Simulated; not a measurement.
# Electronic density of states of 1H-TaS₂ bilayer

1H-TaS₂ bilayer, a = 3.260 Å in the plane. Computed with PBEsol (a plane-wave cutoff of 420 eV and 10 × 10 × 1 k-points). The curves are smoothed (Gaussian, σ = 0.14 eV). Zero is the Fermi level.

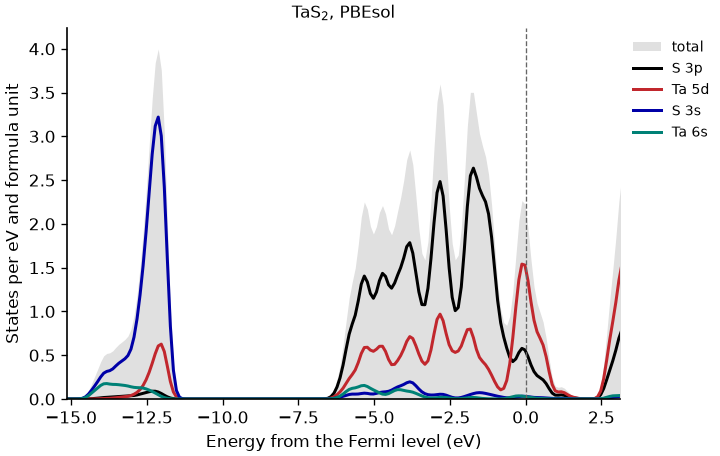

At the Fermi level the density of states is 2.4 states per eV and formula unit, mainly Ta 5d (69 %) with S 3p (25 %). The Fermi level lies at a peak of the curve, which within 1.5 eV falls to 0.84 below and 0.057 above. The highest peak of filled states in the plot, at about −12.1 eV, is mainly S 3s (81 %) with Ta 5d (15 %). From the Fermi level filled states run without a break down to −6.4 eV; the lowest 1 eV of this range is mostly S 3p (64 %) with Ta 5d (21 %).

The run has no spin–orbit coupling, which matters for Ta. The real material distorts into a charge-density wave below some temperature, which this small cell can't hold.

The run (SCF, states at listed k-points, fields at the nuclei and DOS, PBEsol, TaS2, 6 atoms, k-mesh 10×10×1, cutoff 420 eV) took 63 s on 2 threads of Arm Neoverse N1, shared host.
